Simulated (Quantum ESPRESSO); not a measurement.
# CuH2O2 (Spertiniite): spin-resolved density of states, part 2 of 2

Where do the states of the two spins of CuH2O2 (Spertiniite) lie?

Quantum ESPRESSO 7.5; PBEsol with U = 6 eV on Cu d (ortho-atomic projectors); plane waves with GBRV 1.5 PBEsol potentials, no spin-orbit coupling.

So far, absolute magnetization (μB): step 2 (the magnetic state) 2.15.

## (3) Post-processing

Level of this step: PBEsol with U = 6 eV on Cu d (ortho-atomic projectors); plane waves with GBRV 1.5 PBEsol potentials, no spin-orbit coupling, projections on orthogonalised atomic orbitals (Quantum ESPRESSO).

projwfc.in

```
&PROJWFC
  prefix = 'pwscf'
  outdir = './tmp'
  filpdos = 'pdos'
  ngauss = 0
  degauss = 0.01
  DeltaE = 0.05
  Emin = -2.47
  Emax = 11.53
/
```

On the command line:

```console
OMP_NUM_THREADS=1 mpirun -n 4 projwfc.x -nk 4 -in projwfc.in > projwfc.out
```

The log of the run:

```text
[banner, memory and clock lines left out]
Program PROJWFC v.7.5 starts

     [... lines left out ...]
     IMPORTANT: XC functional enforced from input :
     Exchange-correlation= PBESOL
                           (   1   4  10   8   0   0   0)
     Any further DFT definition will be discarded
     Please, verify this is what you really want

     G-vector sticks info

     Check: negative core charge=   -0.000003

     Gaussian broadening (read from input): ngauss,degauss=   0    0.010000

     Calling projwave ....

  Problem Sizes
  natomwfc =           46
  nbnd     =           51
  nkstot   =          126
  npwx     =         2387
  nkb      =           96

     Atomic states used for projection
     (read from pseudopotential files):

     state #   1: atom   1 (Cu ), wfc  1 (l=0 m= 1)
     state #   2: atom   1 (Cu ), wfc  2 (l=1 m= 1)
     state #   3: atom   1 (Cu ), wfc  2 (l=1 m= 2)
     state #   4: atom   1 (Cu ), wfc  2 (l=1 m= 3)
     state #   5: atom   1 (Cu ), wfc  3 (l=2 m= 1)
     state #   6: atom   1 (Cu ), wfc  3 (l=2 m= 2)
     state #   7: atom   1 (Cu ), wfc  3 (l=2 m= 3)
     state #   8: atom   1 (Cu ), wfc  3 (l=2 m= 4)
     state #   9: atom   1 (Cu ), wfc  3 (l=2 m= 5)
     state #  10: atom   1 (Cu ), wfc  4 (l=0 m= 1)
     state #  11: atom   1 (Cu ), wfc  5 (l=1 m= 1)
     state #  12: atom   1 (Cu ), wfc  5 (l=1 m= 2)
     state #  13: atom   1 (Cu ), wfc  5 (l=1 m= 3)
     state #  14: atom   2 (Cu ), wfc  1 (l=0 m= 1)
     state #  15: atom   2 (Cu ), wfc  2 (l=1 m= 1)
     state #  16: atom   2 (Cu ), wfc  2 (l=1 m= 2)
     state #  17: atom   2 (Cu ), wfc  2 (l=1 m= 3)
     state #  18: atom   2 (Cu ), wfc  3 (l=2 m= 1)
     state #  19: atom   2 (Cu ), wfc  3 (l=2 m= 2)
     state #  20: atom   2 (Cu ), wfc  3 (l=2 m= 3)
     state #  21: atom   2 (Cu ), wfc  3 (l=2 m= 4)
     state #  22: atom   2 (Cu ), wfc  3 (l=2 m= 5)
     state #  23: atom   2 (Cu ), wfc  4 (l=0 m= 1)
     state #  24: atom   2 (Cu ), wfc  5 (l=1 m= 1)
     state #  25: atom   2 (Cu ), wfc  5 (l=1 m= 2)
     state #  26: atom   2 (Cu ), wfc  5 (l=1 m= 3)
     state #  27: atom   3 (H  ), wfc  1 (l=0 m= 1)
     state #  28: atom   4 (H  ), wfc  1 (l=0 m= 1)
     state #  29: atom   5 (H  ), wfc  1 (l=0 m= 1)
     state #  30: atom   6 (H  ), wfc  1 (l=0 m= 1)
     state #  31: atom   7 (O  ), wfc  1 (l=0 m= 1)
     state #  32: atom   7 (O  ), wfc  2 (l=1 m= 1)
     state #  33: atom   7 (O  ), wfc  2 (l=1 m= 2)
     state #  34: atom   7 (O  ), wfc  2 (l=1 m= 3)
     state #  35: atom   8 (O  ), wfc  1 (l=0 m= 1)
     state #  36: atom   8 (O  ), wfc  2 (l=1 m= 1)
     state #  37: atom   8 (O  ), wfc  2 (l=1 m= 2)
     state #  38: atom   8 (O  ), wfc  2 (l=1 m= 3)
     state #  39: atom   9 (O  ), wfc  1 (l=0 m= 1)
     state #  40: atom   9 (O  ), wfc  2 (l=1 m= 1)
     state #  41: atom   9 (O  ), wfc  2 (l=1 m= 2)
     state #  42: atom   9 (O  ), wfc  2 (l=1 m= 3)
     state #  43: atom  10 (O  ), wfc  1 (l=0 m= 1)
     state #  44: atom  10 (O  ), wfc  2 (l=1 m= 1)
     state #  45: atom  10 (O  ), wfc  2 (l=1 m= 2)
     state #  46: atom  10 (O  ), wfc  2 (l=1 m= 3)

 [... projections of the bands left out ...]

Lowdin Charges:

     Atom #   1: total charge =  18.5983, s =  2.4738, p =  6.9545, d =  9.1700,
                 spin up      =   9.6599, s =  1.2335,
                 spin up      =   9.6599, p =  3.4754, pz=  1.1179, px=  1.1778, py=  1.1797,
                 spin up      =   9.6599, d =  4.9510, dz2=  0.9840, dxz=  0.9910, dyz=  0.9905, dx2-y2=  0.9912, dxy=  0.9944,
                 spin down    =   8.9384, s =  1.2403,
                 spin down    =   8.9384, p =  3.4792, pz=  1.1206, px=  1.1805, py=  1.1781,
                 spin down    =   8.9384, d =  4.2190, dz2=  0.9798, dxz=  0.9777, dyz=  0.9876, dx2-y2=  0.9882, dxy=  0.2857,
                 polarization =   0.7215, s = -0.0067, p = -0.0038, d =  0.7320,
     Atom #   2: total charge =  18.5983, s =  2.4738, p =  6.9545, d =  9.1700,
                 spin up      =   9.6599, s =  1.2335,
                 spin up      =   9.6599, p =  3.4754, pz=  1.1179, px=  1.1778, py=  1.1797,
                 spin up      =   9.6599, d =  4.9510, dz2=  0.9840, dxz=  0.9910, dyz=  0.9905, dx2-y2=  0.9912, dxy=  0.9944,
                 spin down    =   8.9384, s =  1.2403,
                 spin down    =   8.9384, p =  3.4792, pz=  1.1206, px=  1.1805, py=  1.1781,
                 spin down    =   8.9384, d =  4.2190, dz2=  0.9798, dxz=  0.9777, dyz=  0.9876, dx2-y2=  0.9882, dxy=  0.2857,
                 polarization =   0.7215, s = -0.0067, p = -0.0038, d =  0.7320,
     Atom #   3: total charge =   0.6280, s =  0.6280, p =  0.0000, d =  0.0000,
                 spin up      =   0.3130, s =  0.3130,
                 spin up      =   0.3130, p =  0.0000, pz=  0.0000, px=  0.0000, py=  0.0000,
                 spin up      =   0.3130, d =  0.0000, dz2=  0.0000, dxz=  0.0000, dyz=  0.0000, dx2-y2=  0.0000, dxy=  0.0000,
                 spin down    =   0.3151, s =  0.3151,
                 spin down    =   0.3151, p =  0.0000, pz=  0.0000, px=  0.0000, py=  0.0000,
                 spin down    =   0.3151, d =  0.0000, dz2=  0.0000, dxz=  0.0000, dyz=  0.0000, dx2-y2=  0.0000, dxy=  0.0000,
                 polarization =  -0.0021, s = -0.0021, p =  0.0000, d =  0.0000,
     Atom #   4: total charge =   0.6280, s =  0.6280, p =  0.0000, d =  0.0000,
                 spin up      =   0.3130, s =  0.3130,
                 spin up      =   0.3130, p =  0.0000, pz=  0.0000, px=  0.0000, py=  0.0000,
                 spin up      =   0.3130, d =  0.0000, dz2=  0.0000, dxz=  0.0000, dyz=  0.0000, dx2-y2=  0.0000, dxy=  0.0000,
                 spin down    =   0.3151, s =  0.3151,
                 spin down    =   0.3151, p =  0.0000, pz=  0.0000, px=  0.0000, py=  0.0000,
                 spin down    =   0.3151, d =  0.0000, dz2=  0.0000, dxz=  0.0000, dyz=  0.0000, dx2-y2=  0.0000, dxy=  0.0000,
                 polarization =  -0.0021, s = -0.0021, p =  0.0000, d =  0.0000,
     Atom #   5: total charge =   0.6401, s =  0.6401, p =  0.0000, d =  0.0000,
                 spin up      =   0.3234, s =  0.3234,
                 spin up      =   0.3234, p =  0.0000, pz=  0.0000, px=  0.0000, py=  0.0000,
                 spin up      =   0.3234, d =  0.0000, dz2=  0.0000, dxz=  0.0000, dyz=  0.0000, dx2-y2=  0.0000, dxy=  0.0000,
                 spin down    =   0.3167, s =  0.3167,
                 spin down    =   0.3167, p =  0.0000, pz=  0.0000, px=  0.0000, py=  0.0000,
                 spin down    =   0.3167, d =  0.0000, dz2=  0.0000, dxz=  0.0000, dyz=  0.0000, dx2-y2=  0.0000, dxy=  0.0000,
                 polarization =   0.0067, s =  0.0067, p =  0.0000, d =  0.0000,
     Atom #   6: total charge =   0.6401, s =  0.6401, p =  0.0000, d =  0.0000,
                 spin up      =   0.3234, s =  0.3234,
                 spin up      =   0.3234, p =  0.0000, pz=  0.0000, px=  0.0000, py=  0.0000,
                 spin up      =   0.3234, d =  0.0000, dz2=  0.0000, dxz=  0.0000, dyz=  0.0000, dx2-y2=  0.0000, dxy=  0.0000,
                 spin down    =   0.3167, s =  0.3167,
                 spin down    =   0.3167, p =  0.0000, pz=  0.0000, px=  0.0000, py=  0.0000,
                 spin down    =   0.3167, d =  0.0000, dz2=  0.0000, dxz=  0.0000, dyz=  0.0000, dx2-y2=  0.0000, dxy=  0.0000,
                 polarization =   0.0067, s =  0.0067, p =  0.0000, d =  0.0000,
     Atom #   7: total charge =   6.5357, s =  1.6265, p =  4.9092, d =  0.0000,
                 spin up      =   3.3395, s =  0.8194,
                 spin up      =   3.3395, p =  2.5201, pz=  0.8180, px=  0.8657, py=  0.8364,
                 spin up      =   3.3395, d =  0.0000, dz2=  0.0000, dxz=  0.0000, dyz=  0.0000, dx2-y2=  0.0000, dxy=  0.0000,
                 spin down    =   3.1962, s =  0.8071,
                 spin down    =   3.1962, p =  2.3891, pz=  0.8113, px=  0.7915, py=  0.7863,
                 spin down    =   3.1962, d =  0.0000, dz2=  0.0000, dxz=  0.0000, dyz=  0.0000, dx2-y2=  0.0000, dxy=  0.0000,
                 polarization =   0.1433, s =  0.0123, p =  0.1310, d =  0.0000,
     Atom #   8: total charge =   6.5357, s =  1.6265, p =  4.9092, d =  0.0000,
                 spin up      =   3.3395, s =  0.8194,
                 spin up      =   3.3395, p =  2.5201, pz=  0.8180, px=  0.8657, py=  0.8364,
                 spin up      =   3.3395, d =  0.0000, dz2=  0.0000, dxz=  0.0000, dyz=  0.0000, dx2-y2=  0.0000, dxy=  0.0000,
                 spin down    =   3.1962, s =  0.8071,
                 spin down    =   3.1962, p =  2.3891, pz=  0.8113, px=  0.7915, py=  0.7863,
                 spin down    =   3.1962, d =  0.0000, dz2=  0.0000, dxz=  0.0000, dyz=  0.0000, dx2-y2=  0.0000, dxy=  0.0000,
                 polarization =   0.1433, s =  0.0123, p =  0.1310, d =  0.0000,
     Atom #   9: total charge =   6.4547, s =  1.6104, p =  4.8443, d =  0.0000,
                 spin up      =   3.2960, s =  0.8152,
                 spin up      =   3.2960, p =  2.4808, pz=  0.8893, px=  0.8719, py=  0.7196,
                 spin up      =   3.2960, d =  0.0000, dz2=  0.0000, dxz=  0.0000, dyz=  0.0000, dx2-y2=  0.0000, dxy=  0.0000,
                 spin down    =   3.1586, s =  0.7952,
                 spin down    =   3.1586, p =  2.3635, pz=  0.8810, px=  0.7826, py=  0.6998,
                 spin down    =   3.1586, d =  0.0000, dz2=  0.0000, dxz=  0.0000, dyz=  0.0000, dx2-y2=  0.0000, dxy=  0.0000,
                 polarization =   0.1374, s =  0.0201, p =  0.1173, d =  0.0000,
     Atom #  10: total charge =   6.4547, s =  1.6104, p =  4.8443, d =  0.0000,
                 spin up      =   3.2960, s =  0.8152,
                 spin up      =   3.2960, p =  2.4808, pz=  0.8893, px=  0.8719, py=  0.7196,
                 spin up      =   3.2960, d =  0.0000, dz2=  0.0000, dxz=  0.0000, dyz=  0.0000, dx2-y2=  0.0000, dxy=  0.0000,
                 spin down    =   3.1586, s =  0.7952,
                 spin down    =   3.1586, p =  2.3635, pz=  0.8810, px=  0.7826, py=  0.6998,
                 spin down    =   3.1586, d =  0.0000, dz2=  0.0000, dxz=  0.0000, dyz=  0.0000, dx2-y2=  0.0000, dxy=  0.0000,
                 polarization =   0.1374, s =  0.0201, p =  0.1173, d =  0.0000,
     Spilling Parameter:   0.0043
```

It took 2.9 s on 4 MPI ranks of Arm Neoverse V2, shared host; peak memory 0.32 GiB; 12 s of CPU time.

The density of states has structure finer than the step of the table below, so its rows give means over 1 eV, whole bins alone (the curve runs from -9.00 to 5.05 eV). Peaks (eV: height): up -7.9: 3.94, -6.3: 6.03, -5.3: 5.77, -2.0: 3.96; down -5.7: 6.14, -5.0: 5.75, -4.0: 6.12, -2.8: 3.58; Cu1 d up -7.8: 1.12, -6.8: 0.868, -6.0: 2.13, -5.4: 2.16; Cu1 d down -5.7: 1.92, -5.0: 2.28, -4.0: 1.21, 1.1: 1.04; O7 p up -7.9: 0.439, -3.9: 0.482, -3.2: 0.615, -2.1: 0.595.

Gaussian broadening of 0.136 eV on the SCF mesh. Table of density of states by energy, zero at the Fermi level; means over each step; values in states/eV/cell:

```
energy (eV)      up    down  Cu1 d up  Cu1 d down  O7 p up  O7 p down
         -8    2.91    1.36     0.649      0.0828    0.316      0.213
         -7    1.73    1.57     0.430       0.137    0.199      0.250
         -6    4.73    3.17      1.78       0.829    0.182      0.281
         -5    3.73    4.64      1.21        1.81    0.275      0.183
         -4    2.55    4.23     0.312       0.887    0.411      0.549
         -3    1.92    2.39     0.109       0.198    0.454      0.602
         -2    2.62    1.83     0.236       0.190    0.397      0.187
         -1   0.756   0.188    0.0730      0.0207    0.124    0.00862
          0  8.1e-5  7.4e-5    4.6e-6      2.7e-5   1.4e-5          0
          1  8.8e-4    1.56    2.9e-6       0.564        0     0.0824
          2  0.0544   0.483    3.2e-4       0.142  0.00107     0.0349
          3   0.138   0.132    7.8e-4     0.00209  0.00499    0.00517
          4   0.325   0.304   0.00146     0.00354   0.0143     0.0140
```

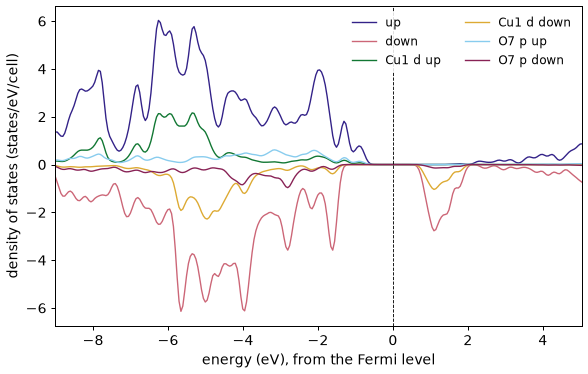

Density of states, plotted against energy. Down spins are drawn negative.

## (4) Results

| Property | Result |
| --- | --- |
| state | ferromagnetic |
| largest moment in a sphere | 0.744 μB |

What this shows: The most distinct maxima of the density of states (up) lie at -7.85, -6.80, -6.25, -5.30 and -1.95 eV, the highest at -6.25 eV. These are Kohn–Sham states without spin–orbit coupling, on the mesh of the self-consistent run.

[Logs and program files are shortened in this print: banners, set-up blocks, solver, clock and traceback lines can be left out without a mark of their own.]

[Logs are printed without paths, hosts, clocks, repeated set-up lines and the standing remarks that a program may print on its own settings, such as how far it seeks lower states.]

[Hosts, paths, dates, database ids (printed as entryN), source tags and the programs' standing remarks are cut or masked in the printed files.]

[Where a cell is said to come from a database of computed structures, the database is the Materials Project.]
